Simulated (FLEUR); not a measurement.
# E(M) of MnO2

Wanted: E(M) for MnO2, with its minima.

Calculated with FLEUR MaX-R8.1; PBE; all-electron FLAPW, Dirac cores, scalar-relativistic bands.

### Step 1. Starting point

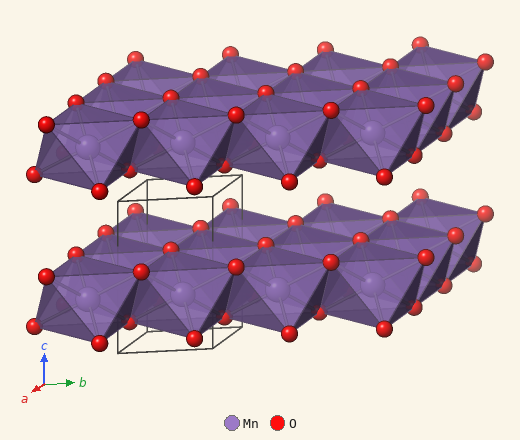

The starting structure, seen slightly off an axis (manganese light purple, oxygen red). 2×3×2 cells are drawn. Some periodic images of atoms are drawn too.

Structure file:

```
Mn O
1.0
     2.85658    0.00000    0.00000
    -1.42829    2.47387    0.00000
     0.00000    0.00000    4.60137
Mn O
1 2
Direct
  0.00000 0.00000 0.50000
  0.66667 0.33333 0.29371
  0.33333 0.66667 0.70629
```

The cell comes from a database of computed structures and need not be the stable phase.

### Step 2. Unconstrained state

The free run tells which range of moments is worth scanning.

inpgen writes inp.xml from crystal.txt; cutoffs, mixing, functional, smearing and local orbitals are then set in the file. The k list default-1 (kpts.xml, not shown) is a Γ-centred 8×8×8 mesh; where the ranks do not divide the number of points, some are split in two of half the weight.

File inp.xml:

```
<?xml version="1.0" encoding="UTF-8" standalone="no"?>
<fleurInput fleurInputVersion="0.39">
   <comment>
      MnO2
   </comment>
   <calculationSetup>
      <cutoffs Kmax="4.4" Gmax="13.2" GmaxXC="13.2" numbands="0"/>
      <scfLoop itmax="130" minDistance="0.00002" maxIterBroyd="15" imix="Anderson" alpha="0.05" precondParam="0.0" spinf="2.0" sdNocoIR="T"/>
      <coreElectrons ctail="T" frcor="F" kcrel="0" coretail_lmax="0"/>
      <xcFunctional name="pbe" relativisticCorrections="F"/>
      <magnetism jspins="2"/>
      <soc l_soc="F" theta="0.0" phi="0.0" spav="F"/>
      <expertModes spex="0" secvar="F"/>
      <geometryOptimization l_f="F" forcealpha="1.0" forcemix="BFGS" epsdisp="0.00001" epsforce="0.00001"/>
      <ldaU l_linMix="F" mixParam="0.05" spinf="1.0"/>
   </calculationSetup>
   <cell>
      <bzIntegration valenceElectrons="27.0" mode="hist" fermiSmearingEnergy="0.00110248">
         <kPointListSelection listName="default-1"/>
         <xi:include xmlns:xi="http://www.w3.org/2001/XInclude" href="kpts.xml"> </xi:include>
      </bzIntegration>
      <xi:include xmlns:xi="http://www.w3.org/2001/XInclude" href="sym.xml"> </xi:include>
      <bulkLattice scale="1.0">
         <bravaisMatrix>
            <row-1>    5.3981504145398009    -0.0000000000188973     0.0000000000000000</row-1>
            <row-2>   -2.6990752072510031     4.6749353924648362     0.0000000000000000</row-2>
            <row-3>    0.0000000000000000     0.0000000000000000     8.6953367681600700</row-3>
         </bravaisMatrix>
      </bulkLattice>
   </cell>
   <atomSpecies>
      <species name="Manganese 4.500" element="Mn" atomicNumber="25">
         <mtSphere radius="2.24" gridPoints="741" logIncrement="0.016"/>
         <atomicCutoffs lmax="8" lnonsphr="6"/>
         <electronConfig flipSpins="F">
            <coreConfig>(1s1/2) (2s1/2) (2p1/2) (2p3/2)</coreConfig>
            <valenceConfig>(3s1/2) (3p1/2) (3p3/2) (4s1/2) (3d3/2) (3d5/2)</valenceConfig>
            <stateOccupation state="(3d3/2)" spinUp="1.75" spinDown="0.25"/>
            <stateOccupation state="(3d5/2)" spinUp="3.0" spinDown="0.0"/>
         </electronConfig>
         <energyParameters s="4" p="4" d="3" f="4"/>
         <lo type="SCLO" l="0" n="3" eDeriv="0"/>
         <lo type="SCLO" l="1" n="3" eDeriv="0"/>
      </species>
      <species name="Oxygen (O)" element="O" atomicNumber="8">
         <mtSphere radius="1.27" gridPoints="421" logIncrement="0.025"/>
         <atomicCutoffs lmax="6" lnonsphr="4"/>
         <electronConfig flipSpins="F">
            <coreConfig>(1s1/2)</coreConfig>
            <valenceConfig>(2s1/2) (2p1/2) (2p3/2)</valenceConfig>
            <stateOccupation state="(2p1/2)" spinUp="0.666667" spinDown="0.666667"/>
            <stateOccupation state="(2p3/2)" spinUp="1.333333" spinDown="1.333333"/>
         </electronConfig>
         <energyParameters s="2" p="2" d="3" f="4"/>
      </species>
   </atomSpecies>
   <atomGroups>
      <atomGroup species="Manganese 4.500">
         <relPos label="                   1">.0000000000 .0000000000 1.000/2.000</relPos>
         <force calculate="T" relaxXYZ="TTT"/>
      </atomGroup>
      <atomGroup species="Oxygen (O)">
         <relPos label="                   2">-1.000/3.000 1.000/3.000 .2937074300</relPos>
         <relPos label="                   3">1.000/3.000 -1.000/3.000 -.2937074300</relPos>
         <force calculate="T" relaxXYZ="TTT"/>
      </atomGroup>
   </atomGroups>
   <output dos="F" band="F" slice="F">
      <bandDOS minEnergy="-.5*Htr" maxEnergy="0.5*Htr" sigma="0.015" storeEVData="T"/>
      <plotting iplot="0" polar="F">
         <plot TwoD="T" vec1="  1.0  0.0  0.0" vec2="  0.0  1.0  0.0" vec3="  0.0  0.0  1.0" zero="  0.0  0.0  0.0" file="plot"/>
      </plotting>
      <moessbauerParams electricFieldGradient="F" isomerShift="F" coreHyperfine="F" valenceHyperfine="F"/>
   </output>
</fleurInput>
```

File crystal.txt:

```
MnO2
&input film=F cartesian=F /
2.85657818044  -0.00000000001  0.00000000000
-1.42828909021  2.47386927217  0.00000000000
0.00000000000  0.00000000000  4.60137405890
1.8897261246
1.0 1.0 1.0

3
25 0.00000000000  0.00000000000  0.50000000000 : 4.500
8 0.66666666667  0.33333333333  0.29370743000
8 0.33333333333  0.66666666667  0.70629257000

&kpt div1=8 div2=8 div3=8 gamma=T /
```

Command:

```console
$ OMP_NUM_THREADS=1 inpgen -f crystal.txt > inpgen.log  # inp.xml is then edited as shown
$ OMP_NUM_THREADS=1 mpirun -n 2 fleur_MPI > fleur.log
```

Output:

```text
Welcome to FLEUR        (www.flapw.de)
      MaX-Release 8.1          (www.max-centre.eu)

 ========== k-point set info ==========
 Selected k-point list: default-1
 k-point list type: mesh
 0 x 0 x 0
 Number of k points: 66

 ------------Calculation Setup---------------------------
 Number of MPI-tasks      :            2
 Number of PE/node        :            2
 Number of OMP-threads    :            1
 k-points in parallel     :            2
 pe's per k-point         :            1
 No of k-point loops      :           33
 Eigenvalue solver        :       lapack
 Number of basis functions:          342
 Approximate size of matrices (H+S) per k-point:         0.002 GB
 --------------------------------------------------------
 Iteration:     1   Distance:      38.49620306 me/bohr^3
 Iteration:     2   Distance:      30.74285948 me/bohr^3
 Iteration:     3   Distance:      17.90634124 me/bohr^3
 Iteration:     4   Distance:      16.52188067 me/bohr^3
 Iteration:     5   Distance:       9.39179382 me/bohr^3
 Iteration:     6   Distance:       5.84665536 me/bohr^3
 Iteration:     7   Distance:       3.38906699 me/bohr^3
 Iteration:     8   Distance:       2.59352974 me/bohr^3
 Iteration:     9   Distance:       1.61718112 me/bohr^3
 Iteration:    10   Distance:       0.93239294 me/bohr^3
 Iteration:    11   Distance:       0.29924960 me/bohr^3
 Iteration:    12   Distance:       0.28014863 me/bohr^3
 Iteration:    13   Distance:       0.11765112 me/bohr^3
 Iteration:    14   Distance:       0.09957157 me/bohr^3
 Iteration:    15   Distance:       0.00621644 me/bohr^3
 Iteration:    16   Distance:       0.00526933 me/bohr^3
 Iteration:    17   Distance:       0.00362747 me/bohr^3
 Iteration:    18   Distance:       0.00132617 me/bohr^3
 Iteration:    19   Distance:       0.00037007 me/bohr^3
 Iteration:    20   Distance:       0.00026512 me/bohr^3
 Iteration:    21   Distance:       0.00008775 me/bohr^3
 Iteration:    22   Distance:       0.00001551 me/bohr^3

 ********************************************************************
 Run finished successfully
 Stop message:
   all done
 ********************************************************************

--- out.xml (last complete iteration) ---
<iteration numberForCurrentRun="   22" overallNumber="   22">
         <energyParameters units="Htr">
            <atomicEP atomType="1" spin="1" branch="4s" branchLowest="-2.81" branchHighest="1.96" value="-0.0204787264"/>
            <atomicEP atomType="1" spin="1" branch="4p" branchLowest="-1.64" branchHighest="2.53" value="0.1043108203"/>
            <atomicEP atomType="1" spin="1" branch="3d" branchLowest="-9.99" branchHighest="0.23" value="0.0630245577"/>
            <atomicEP atomType="1" spin="1" branch="4f" branchLowest="-9.99" branchHighest="3.38" value="0.4103290826"/>
            <loAtomicEP atomType="1" spin="1" branch="3s" branchLowest="-26.98" branchHighest="-2.81" value="-2.8218756875"/>
            <loAtomicEP atomType="1" spin="1" branch="3p" branchLowest="-22.79" branchHighest="-1.64" value="-1.6713796370"/>
            <atomicEP atomType="2" spin="1" branch="2s" branchLowest="-18.45" branchHighest="1.41" value="-0.6492796345"/>
            <atomicEP atomType="2" spin="1" branch="2p" branchLowest="-9.99" branchHighest="1.56" value="-0.2691724177"/>
            <atomicEP atomType="2" spin="1" branch="3d" branchLowest="-9.99" branchHighest="7.26" value="-0.0336117323"/>
            <atomicEP atomType="2" spin="1" branch="4f" branchLowest="-9.99" branchHighest="12.70" value="0.1261944919"/>
            <atomicEP atomType="1" spin="2" branch="4s" branchLowest="-2.69" branchHighest="2.05" value="0.0004038292"/>
            <atomicEP atomType="1" spin="2" branch="4p" branchLowest="-1.52" branchHighest="2.63" value="0.1205243952"/>
            <atomicEP atomType="1" spin="2" branch="3d" branchLowest="-9.99" branchHighest="0.35" value="0.1455613043"/>
            <atomicEP atomType="1" spin="2" branch="4f" branchLowest="-9.99" branchHighest="3.47" value="0.4227883307"/>
            <loAtomicEP atomType="1" spin="2" branch="3s" branchLowest="-26.93" branchHighest="-2.69" value="-2.7044019056"/>
            <loAtomicEP atomType="1" spin="2" branch="3p" branchLowest="-22.75" branchHighest="-1.52" value="-1.5565247287"/>
            <atomicEP atomType="2" spin="2" branch="2s" branchLowest="-18.45" branchHighest="1.41" value="-0.6464255332"/>
            <atomicEP atomType="2" spin="2" branch="2p" branchLowest="-9.99" branchHighest="1.57" value="-0.2669871865"/>
            <atomicEP atomType="2" spin="2" branch="3d" branchLowest="-9.99" branchHighest="7.27" value="-0.0317440883"/>
            <atomicEP atomType="2" spin="2" branch="4f" branchLowest="-9.99" branchHighest="12.70" value="0.1280612748"/>
         </energyParameters>
         <bandgap value="0.8547132019" units="eV"/>
         <sumValenceSingleParticleEnergies value="-16.4147247936" units="Htr"/>
         <FermiEnergy value="0.1773361442" units="Htr"/>
         <valenceDensity>
            <mtCharges spin="1">
               <mtCharge atomType="1" total="8.2913858" s="1.1704141" p="3.2388236" d="3.7880167" f="0.0701049"/>
               <mtCharge atomType="2" total="2.0020705" s="0.6356817" p="1.3623251" d="0.0036052" f="0.0003893"/>
            </mtCharges>
            <mtCharges spin="2">
               <mtCharge atomType="1" total="5.4590711" s="1.1403265" p="3.2101909" d="1.0169850" f="0.0666838"/>
               <mtCharge atomType="2" total="1.9630412" s="0.6317227" p="1.3286979" d="0.0024366" f="0.0001498"/>
            </mtCharges>
            <spinDependentCharge spin="1" total="15.0000000" interstitial="2.7044731" mtSpheres="12.2955269"/>
            <spinDependentCharge spin="2" total="12.0000000" interstitial="2.6148466" mtSpheres="9.3851534"/>
            <totalCharge value="27.0000000000"/>
         </valenceDensity>
         <coreStates atomType="     1" atomicNumber=" 25" spin="1" kinEnergy="    526.7347674400" eigValSum="   -331.1974632472" lostElectrons=" 0.000000">
            <state n="1" l="0" j="0.5" energy="-235.8430017382" weight="1.0000000000"/>
            <state n="2" l="0" j="0.5" energy="-26.9784277655" weight="1.0000000000"/>
            <state n="2" l="1" j="0.5" energy="-23.0471520894" weight="1.0000000000"/>
            <state n="2" l="1" j="1.5" energy="-22.6644408270" weight="2.0000000000"/>
         </coreStates>
         <coreStates atomType="     1" atomicNumber=" 25" spin="2" kinEnergy="    527.2433377335" eigValSum="   -331.0371952566" lostElectrons=" 0.000000">
            <state n="1" l="0" j="0.5" energy="-235.8431391140" weight="1.0000000000"/>
            <state n="2" l="0" j="0.5" energy="-26.9296318528" weight="1.0000000000"/>
            <state n="2" l="1" j="0.5" energy="-23.0106147505" weight="1.0000000000"/>
            <state n="2" l="1" j="1.5" energy="-22.6269047697" weight="2.0000000000"/>
         </coreStates>
         <coreStates atomType="     2" atomicNumber="  8" spin="1" kinEnergy="     29.1582428227" eigValSum="    -18.4484386113" lostElectrons=" 0.000003">
            <state n="1" l="0" j="0.5" energy="-18.4484386113" weight="1.0000000000"/>
         </coreStates>
         <coreStates atomType="     2" atomicNumber="  8" spin="2" kinEnergy="     29.1604498738" eigValSum="    -18.4469828174" lostElectrons=" 0.000003">
            <state n="1" l="0" j="0.5" energy="-18.4469828174" weight="1.0000000000"/>
         </coreStates>
         <allElectronCharges>
            <spinDependentCharge spin="1" total="22.0000000" interstitial="2.7044784" mtSpheres="19.2955216"/>
            <spinDependentCharge spin="2" total="19.0000000" interstitial="2.6148519" mtSpheres="16.3851481"/>
            <totalCharge value="40.9999999983"/>
         </allElectronCharges>
         <magneticMomentsInMTSpheres units="muBohr">
            <globalMagMoment atomType="1" vec="0.00000   0.00000   2.83231"/>
            <localMagMoment atomType="1" vec="0.00000   0.00000   2.83231"/>
            <globalMagMoment atomType="2" vec="0.00000   0.00000   0.03903"/>
            <localMagMoment atomType="2" vec="0.00000   0.00000   0.03903"/>
         </magneticMomentsInMTSpheres>
         <moessbauerParams unitsHFF="kG" unitsIS="e/bohr^3" unitsEFG="Htr/bohr^2">
         </moessbauerParams>
         <totalEnergy value="    -1309.1491986179" units="Htr">
            <sumOfEigenvalues value="     -752.4402261550">
               <coreElectrons value="-736.0255013613"/>
               <valenceElectrons value="-16.4147247936"/>
            </sumOfEigenvalues>
            <densityCoulombPotentialIntegral value="-1985.9016558376"/>
            <densityEffectivePotentialIntegral value="-2075.6594350690"/>
            <chargeDenXCDenIntegral value="-69.3248447826"/>
            <FockExchangeEnergyValence value="0.0000000000"/>
            <FockExchangeEnergyCore value="0.0000000000"/>
            <atomTypeDependentContributions atomType="1">
               <electronNucleiInteractionDifferentMTs value="1380.0935455728"/>
               <MadelungTerm value="-8.3606898664"/>
            </atomTypeDependentContributions>
            <atomTypeDependentContributions atomType="2">
               <electronNucleiInteractionDifferentMTs value="169.3229928548"/>
               <MadelungTerm value="-12.3155065366"/>
            </atomTypeDependentContributions>
            <tkbTimesEntropy value="0.0000000000"/>
            <freeEnergy value="-1309.1491986179"/>
            <extrapolationTo0K value="-1309.1491986179"/>
         </totalEnergy>
         <densityConvergence units="me/bohr^3">
            <chargeDensity spin="1" distance="0.0000082424"/>
            <chargeDensity spin="2" distance="0.0000129434"/>
            <overallChargeDensity distance="0.0000155084"/>
            <spinDensity distance="0.0000151798"/>
         </densityConvergence>
      </iteration>
```

Run time: 41 s. Hardware: 2 MPI ranks of Arm Neoverse V2, shared host; peak memory 0.13 GiB.

Spin moment in the muffin-tin sphere by atom:

```tsv
atom	spin moment in the muffin-tin sphere (μB)
Mn1	2.83
O2	0.04
O3	0.04
```

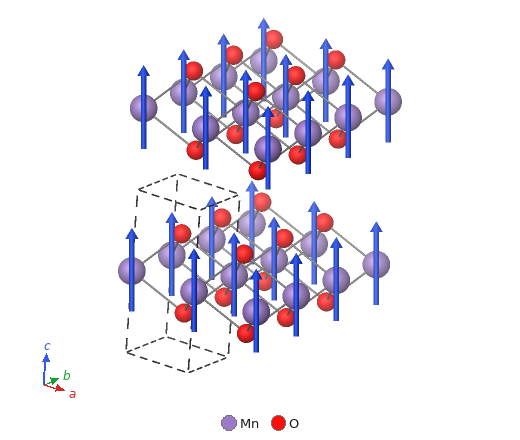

Spin moment in the muffin-tin sphere as arrows, the longest 2.83 μB. Up and down stand for the sign. Arrows give size and sign along the axis of quantisation, drawn up and down the page. 2×3×2 cells are drawn. Some periodic images of atoms are drawn too.

Numbers from this step:

* free energy: -35623.7645 eV
* program's band gap on this mesh (in a metal only a level spacing): 0.8547 eV
* net moment: 3 μB
* final state: ferromagnetic

After 22 cycles the largest moment stands at 2.83 μB.

### Step 3. No spin polarisation

inp.xml: that of step 2 with these lines changed.

```diff
@@ -10,3 +10,3 @@
       <xcFunctional name="pbe" relativisticCorrections="F"/>
-      <magnetism jspins="2"/>
+      <magnetism jspins="1"/>
       <soc l_soc="F" theta="0.0" phi="0.0" spav="F"/>
@@ -31,3 +31,3 @@
    <atomSpecies>
-      <species name="Manganese 4.500" element="Mn" atomicNumber="25">
+      <species name="Manganese (Mn)" element="Mn" atomicNumber="25">
          <mtSphere radius="2.24" gridPoints="741" logIncrement="0.016"/>
@@ -37,4 +37,4 @@
             <valenceConfig>(3s1/2) (3p1/2) (3p3/2) (4s1/2) (3d3/2) (3d5/2)</valenceConfig>
-            <stateOccupation state="(3d3/2)" spinUp="1.75" spinDown="0.25"/>
-            <stateOccupation state="(3d5/2)" spinUp="3.0" spinDown="0.0"/>
+            <stateOccupation state="(3d3/2)" spinUp="1.000000" spinDown="1.000000"/>
+            <stateOccupation state="(3d5/2)" spinUp="1.500000" spinDown="1.500000"/>
          </electronConfig>
@@ -57,3 +57,3 @@
    <atomGroups>
-      <atomGroup species="Manganese 4.500">
+      <atomGroup species="Manganese (Mn)">
          <relPos label="                   1">.0000000000 .0000000000 1.000/2.000</relPos>
```

crystal.txt: that of step 2 with these lines changed.

```diff
@@ -9,3 +9,3 @@
 3
-25 0.00000000000  0.00000000000  0.50000000000 : 4.500
+25 0.00000000000  0.00000000000  0.50000000000
 8 0.66666666667  0.33333333333  0.29370743000
```

Output:

```text
[banner, memory and clock lines left out]
Welcome to FLEUR        (www.flapw.de)
      MaX-Release 8.1          (www.max-centre.eu)

 ========== k-point set info ==========
 Selected k-point list: default-1
 k-point list type: mesh
 0 x 0 x 0
 Number of k points: 66

 [... set-up left out ...]
 Iteration:     1   Distance:      36.79874872 me/bohr^3
 Iteration:     2   Distance:      27.61854836 me/bohr^3
 Iteration:     3   Distance:      15.85046866 me/bohr^3
 Iteration:     4   Distance:      14.08421725 me/bohr^3
 Iteration:     5   Distance:      12.04864951 me/bohr^3
 Iteration:     6   Distance:      11.59387089 me/bohr^3
 Iteration:     7   Distance:       5.60033927 me/bohr^3
 Iteration:     8   Distance:       1.65081108 me/bohr^3
[... lines left out ...]
 Iteration:    17   Distance:       0.00294058 me/bohr^3
 Iteration:    18   Distance:       0.00060610 me/bohr^3
 Iteration:    19   Distance:       0.00013490 me/bohr^3
 Iteration:    20   Distance:       0.00012041 me/bohr^3
 Iteration:    21   Distance:       0.00002830 me/bohr^3
 Iteration:    22   Distance:       0.00000709 me/bohr^3

 ********************************************************************
 Run finished successfully
 Stop message:
   all done
 ********************************************************************

--- out.xml (last complete iteration) ---
<iteration numberForCurrentRun="   22" overallNumber="   22">
         [... left out ...]
         <bandgap value="0.0068316269" units="eV"/>
         <sumValenceSingleParticleEnergies value="-16.2805501708" units="Htr"/>
         <FermiEnergy value="0.1860719308" units="Htr"/>
         [... left out ...]
         <totalEnergy value="    -1309.1052458004" units="Htr">
            <sumOfEigenvalues value="     -752.3178811885">
               <coreElectrons value="-736.0373310177"/>
               <valenceElectrons value="-16.2805501708"/>
            </sumOfEigenvalues>
         [... left out ...]
            <freeEnergy value="-1309.1058238768"/>
            <extrapolationTo0K value="-1309.1055348386"/>
         </totalEnergy>
         <densityConvergence units="me/bohr^3">
            <chargeDensity spin="1" distance="0.0000070873"/>
         </densityConvergence>
      </iteration>
```

Run time: 22 s. Hardware: 2 MPI ranks; peak memory 0.1 GiB; 45 s of CPU time.

Read from the output:

```
free energy                                                       : -35622.5842 eV
program's band gap on this mesh (in a metal only a level spacing) : 0.006832 eV
final state                                                       : non-magnetic (no spin polarisation)
```

Its energy lies +1180.3 meV a cell from the free run's.

(Part 1 of 2 ends here.)

[Logs and program files are shortened in this print: banners, set-up blocks, solver, clock and traceback lines can be left out without a mark of their own.]

[Logs are printed without paths, hosts, clocks, repeated set-up lines and the standing remarks that a program may print on its own settings, such as how far it seeks lower states.]

[Hosts, paths, dates, database ids (printed as entryN), source tags and the programs' standing remarks are cut or masked in the printed files.]

[Where a cell is said to come from a database of computed structures, the database is the Materials Project.]
